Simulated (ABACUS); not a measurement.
# In (I4/mmm) in ABACUS: single point with PBE

Aim: the single point of In with PBE.

All numbers are computed with ABACUS 3.10.1; they aren't measurements. Logs are shortened: lines on timing, memory, paths and dates and some standing lists are left out, and cuts for length are marked.

### 1 The crystal as given

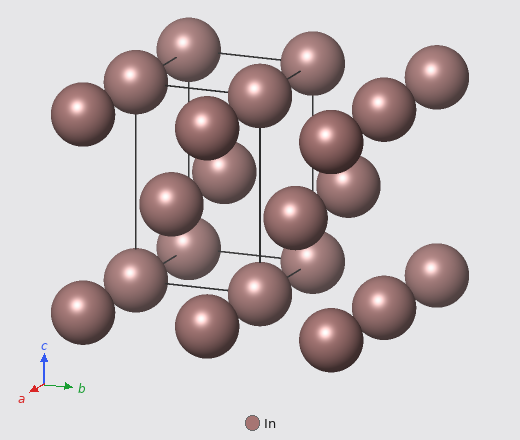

The structure, seen slightly off an axis (indium brown).

### 2 Single point, PBE

Input file INPUT:

```
INPUT_PARAMETERS
suffix              In
calculation         scf
basis_type          lcao
pseudo_dir          ./
orbital_dir         ./
symmetry            1
dft_functional      pbe
ecutwfc             100
pseudo_rcut         10
nspin               1
nbands              11
ks_solver           genelpa
smearing_method     fd
smearing_sigma      0.00367493
scf_thr             1e-07
scf_nmax            100
mixing_type         broyden
mixing_beta         0.7
cal_force           1
cal_stress          1
out_mul             1
```

Input file STRU:

```
ATOMIC_SPECIES
In 114.8180 In.upf

NUMERICAL_ORBITAL
In_confined-atom_8au_3s3p3d1f.orb

LATTICE_CONSTANT
1.8897261246

LATTICE_VECTORS
-1.6254700000 1.6254700000 2.4737000000
1.6254700000 -1.6254700000 2.4737000000
1.6254700000 1.6254700000 -2.4737000000

ATOMIC_POSITIONS
Direct

In
0.0
1
0.0000000000 0.0000000000 0.0000000000 1 1 1
```

Input file KPT:

```
K_POINTS
0
Gamma
11 11 11 0 0 0
```

Potentials or basis: PseudoDojo NC SR 0.4.1 PBE standard, TZDP LCAO (the cutoffs set its grid).

Command:

```console
OMP_NUM_THREADS=1 mpirun -np 4 abacus > log
```

running log:

```text
ABACUS v3.10.1

               Atomic-orbital Based Ab-initio Computation at UStc

 ------------------------------------------------------------------------------------

 READING GENERAL INFORMATION
                           global_out_dir = OUT.In/
                           global_in_card = INPUT
                               pseudo_dir = ./
                              orbital_dir = ./
                                    DSIZE = 4
                                    GSIZE = 1

 READING UNITCELL INFORMATION
                                    ntype = 1
                  lattice constant (Bohr) = 1.88973
              lattice constant (Angstrom) = 1

 READING ATOM TYPE 1
                               atom label = In
                      L=0, number of zeta = 3
                      L=1, number of zeta = 3
                      L=2, number of zeta = 3
                      L=3, number of zeta = 1
             number of atom for this type = 1

                        TOTAL ATOM NUMBER = 1
DIRECT COORDINATES
    atom                   x                   y                   z     mag                  vx                  vy                  vz
taud_In1            0.0000000000        0.0000000000        0.0000000000  0.0000        0.0000000000        0.0000000000        0.0000000000

                          Volume (Bohr^3) = 176.426
                             Volume (A^3) = 26.1435

 Lattice vectors: (Cartesian coordinate: in unit of a_0)
             -1.62547            +1.62547             +2.4737
             +1.62547            -1.62547             +2.4737
             +1.62547            +1.62547             -2.4737
 Reciprocal vectors: (Cartesian coordinate: in unit of 2 pi/a_0)
                   +0           +0.307603           +0.202126
            +0.307603                  +0           +0.202126
            +0.307603           +0.307603                  +0
 The esolver type has been set to : ksdft_lcao

                PAO radial cut off (Bohr) = 10

 Read in pseudopotential file is In.upf
                     pseudopotential type = NC
          exchange-correlation functional = PBE
                 nonlocal core correction = 1
                        valence electrons = 13
                                     lmax = 2
                           number of zeta = 3
                     number of projectors = 6
                           L of projector = 0
                           L of projector = 0
                           L of projector = 1
                           L of projector = 1
                           L of projector = 2
                           L of projector = 2
     initial pseudo atomic orbital number = 9

 SETUP THE ELECTRONS NUMBER
            electron number of element In = 13
      total electron number of element In = 13
            AUTOSET number of electrons:  = 13
                           occupied bands = 7
                                   NLOCAL = 34
                                   NBANDS = 11
                                   NBANDS = 11
                                   NLOCAL = 34

%%%%%%%%%%%%%%%%%%%%%%%%%%%%%%%%%%%%%%%%%%%%%%%%%%%%%%%%%%%%%%%%%%%%%%%%%%%%%%%%%%%%%%%%%%%%%%%%%%%%%%%%%%
 Warning: the number of valence electrons in pseudopotential > 3 for In: [Kr] 4d10 5s2 5p1
 Pseudopotentials with additional electrons can yield (more) accurate outcomes, but may be less efficient.
 If you're confident that your chosen pseudopotential is appropriate, you can safely ignore this warning.
%%%%%%%%%%%%%%%%%%%%%%%%%%%%%%%%%%%%%%%%%%%%%%%%%%%%%%%%%%%%%%%%%%%%%%%%%%%%%%%%%%%%%%%%%%%%%%%%%%%%%%%%%%

 SETUP THE PLANE WAVE BASIS
 energy cutoff for charge/potential (unit:Ry) = 400
            fft grid for charge/potential = [ 45, 45, 45 ]
                        fft grid division = [ 3, 3, 3 ]
        big fft grid for charge/potential = [ 15, 15, 15 ]
                                     nbxx = 900
                                     nrxx = 24300

 SETUP PLANE WAVES FOR CHARGE/POTENTIAL
                    number of plane waves = 23869
                         number of sticks = 1295

 PARALLEL PW FOR CHARGE/POTENTIAL
     PROC   COLUMNS(POT)             PW
        1            324           5968
        2            323           5967
        3            323           5967
        4            325           5967
 --------------- sum -------------------
        4           1295          23869
                            number of |g| = 1264
                                  max |g| = 36.1615
                                  min |g| = 0.135475

----------- Double Check Mixing Parameters Begin ------------
[... 49 lines left out ...]
                                    ibrav = 6
                       right hand lattice = 1
                        ROTATION MATRICES = 16
                               nkstot_ibz = 126
K-POINTS REDUCTION ACCORDING TO SYMMETRY
     IBZ    DIRECT_X    DIRECT_Y    DIRECT_Z  WEIGHT  ibz2bz
       1  0.00000000  0.00000000  0.00000000  0.0008       0
       2 -0.09090909  0.00000000  0.09090909  0.0060       1
       3 -0.18181818  0.00000000  0.18181818  0.0060       2
       4 -0.27272727  0.00000000  0.27272727  0.0060       3
       5 -0.36363636  0.00000000  0.36363636  0.0060       4
       6 -0.45454545  0.00000000  0.45454545  0.0060       5
[... 22 lines left out ...]
      29 -0.27272727  0.36363636 -0.09090909  0.0120      40
      30 -0.27272727  0.27272727  0.00000000  0.0030      41
[... 96 further k points ...]

                               nkstot now = 126
[... K-POINTS DIRECT COORDINATES: 126 rows ...]

           k-point number in this process = 126
       minimum distributed K point number = 126
[... stars of the k points ...]

[... K-POINTS CARTESIAN COORDINATES: 126 rows ...]

[... K-POINTS DIRECT COORDINATES: 126 rows ...]

 SETUP PLANE WAVES FOR WAVE FUNCTIONS
     energy cutoff for wavefunc (unit:Ry) = 100
              fft grid for wave functions = [ 45, 45, 45 ]
                    number of plane waves = 4481
                         number of sticks = 419

 PARALLEL PW FOR WAVE FUNCTIONS
     PROC   COLUMNS(POT)             PW
        1            105           1121
        2            105           1121
        3            104           1119
        4            105           1120
 --------------- sum -------------------
        4            419           4481

 SET NONLOCAL PSEUDOPOTENTIAL PROJECTORS
 max number of nonlocal projetors among all species is 6

 -------------------------------------------
 SELF-CONSISTENT
 -------------------------------------------

 SETUP SEARCHING RADIUS FOR PROGRAM TO SEARCH ADJACENT ATOMS
                  longest orb rcut (Bohr) = 8
   longest nonlocal projector rcut (Bohr) = 2.42
                     search radius (Bohr) = 20.8
              searching radius is (Bohr)) = 20.8
         searching radius unit is (Bohr)) = 1.89
                         PeriodicBoundary = 1
                        Radius(unit:lat0) = 11
                                   glayer = [ 6, 6, 6 ]
                             glayer_minus = [ 5, 5, 5 ]

Find the coordinate range of the input atom(unit:lat0).
                                  min_tau = [ -24.4, -24.4, -37.1 ]
                                  max_tau = [ 24.4, 24.4, 37.1 ]
                                BoxNumber = [ 11, 11, 11 ]

 SETUP EXTENDED REAL SPACE GRID FOR GRID INTEGRATION
                          real space grid = [ 45, 45, 45 ]
                 big cell numbers in grid = [ 15, 15, 15 ]
             meshcell numbers in big cell = [ 3, 3, 3 ]
                        extended fft grid = [ 24, 24, 28 ]
                dimension of extened grid = [ 64, 64, 72 ]
                            UnitCellTotal = 125
              Atom number in sub-FFT-grid = 1
    Local orbitals number in sub-FFT-grid = 34
                                ParaV.nnr = 26877
                                 init_chg = atomic

 LCAO ALGORITHM --------------- ION=   1  ELEC=   1--------------------------------

 Density error is 0.0222657246874
----------------------------------------------------------
     Energy           Rydberg                 eV
----------------------------------------------------------
 E_KohnSham     -132.9013268094      -1808.2153163675
 E_Harris       -133.5246710346      -1816.6963496457
 E_Fermi        0.7860146581         10.6942780622
----------------------------------------------------------
[... 69 lines left out ...]
 Density error is 3.93784862152e-09
----------------------------------------------------------
     Energy           Rydberg                 eV
----------------------------------------------------------
 E_KohnSham     -132.9024639108      -1808.2307874257
 E_KS(sigma->0) -132.9023202820      -1808.2288332558
 E_Harris       -132.9024638575      -1808.2307867013
 E_band         -1.4759384554        -20.0811728903
 E_one_elec     -33.2845327107       -452.8593001335
 E_Hartree      27.4730713336        373.7903116969
 E_xc           -40.0707350119       -545.1903192099
 E_Ewald        -87.0199802641       -1183.9675714393
 E_entropy(-TS) -0.0002872576        -0.0039083399
 E_descf        0.0000000000         0.0000000000
 E_exx          0.0000000000         0.0000000000
 E_Fermi        0.7787589525         10.5955591218
----------------------------------------------------------

 charge density convergence is achieved
 final etot is -1808.2307874 eV
 EFERMI = 10.595559122 eV

 STATE ENERGY(eV) AND OCCUPATIONS    NSPIN == 1
 1/126 kpoint (Cartesian) = 0.0000 0.0000 0.0000 (734 pws)
       1       -4.20844     0.00150263
       2       -4.09830     0.00150263
       3       -4.09830     0.00150263
       4       -4.01665     0.00150263
       5       -3.92019     0.00150263
       6        1.01022     0.00150263
       7        21.3006        0.00000
       8        21.3006        0.00000
       9        21.5038        0.00000
      10        24.5263        0.00000
      11        24.6783        0.00000
[... 53 lines left out ...]
 6/126 kpoint (Cartesian) = 0.13982 0.0000 -0.091876 (745 pws)
       1       -4.20036      0.0120210
       2       -4.16792      0.0120210
       3       -4.08373      0.0120210
       4       -3.83419      0.0120210
       5       -3.79826      0.0120210
       6        5.61725      0.0120210
       7        7.89814      0.0120210
       8        18.2597    3.23440e-69
       9        19.8430    5.72351e-83
      10        22.0363        0.00000
      11        23.6527        0.00000

[... levels at 120 further k points ...]

 correction force for each atom along direction 1 is -3.70456e-14
 correction force for each atom along direction 2 is -3.59343e-14
 correction force for each atom along direction 3 is 2.71376e-14
------------------------------------------------------------------------------------------
 TOTAL-FORCE (eV/Angstrom)
------------------------------------------------------------------------------------------
                       In1         0.0000000000         0.0000000000         0.0000000000
------------------------------------------------------------------------------------------

----------------------------------------------------------------
 TOTAL-STRESS (KBAR)
----------------------------------------------------------------
        23.3473336233         0.0000000000         0.0000000000
         0.0000000000        23.3473336233         0.0000000000
         0.0000000000         0.0000000000        18.5203393329
----------------------------------------------------------------
 TOTAL-PRESSURE: 21.738336 KBAR

 --------------------------------------------
 !FINAL_ETOT_IS -1808.2307874257060121 eV
 --------------------------------------------
```

Run time: 9 s. Hardware: 4 MPI ranks of Intel Xeon at 2.60GHz (Ice Lake), shared host; peak memory 0.44 GiB.

Results:

- Free energy: -1808.2308 eV
- Pressure: 2.2 GPa
- Band gap on the k mesh: none (metal or under the smearing width)

Caveat: the atomic orbitals were generated for these runs and aren't a published set; the basis of atomic orbitals isn't converged, which shifts pressures, moduli and gaps.
